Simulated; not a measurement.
# Relaxation around a Mo interstitial in K₂MoO₄

A Mo interstitial in K₂MoO₄, a crystal with space group C2/m: charge state +1, in a supercell of 57 atoms whose total spin moment was set to 1 μB. The atoms were relaxed with PBEsol.

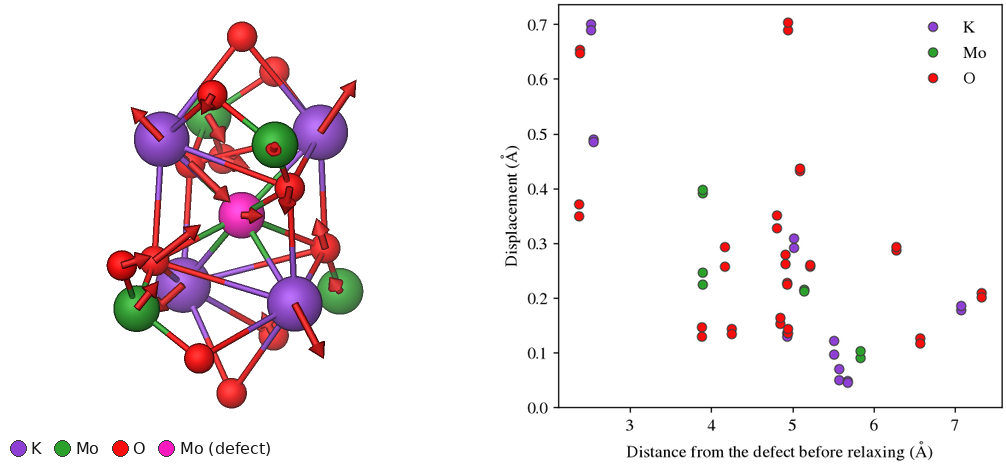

Left: the surroundings of the defect before relaxing, with arrows 2 times as long as the displacements. Right: how far each other atom moves.

The nearest neighbours of the Mo atom are four O and four K. Some of them move toward it and others away: O from 2.37–2.38 Å to 1.97–2.00 Å; K from 2.52–2.54 Å to 3.04–3.17 Å. Mo itself leaves the site's centre by 0.25 Å. The largest displacement of another atom is 0.70 Å; beyond 4.8 Å, half the shortest distance between a defect and its periodic image, no atom moves by more than 0.71 Å.

Run time: 4 min on 4 threads of Intel Xeon Platinum 8375C at 2.90GHz (Ice Lake), shared host (relaxation of atoms, PBEsol, spin-polarised, K16Mo9O32, 57 atoms, charge +1, k-mesh 1×1×1, cutoff 420 eV).
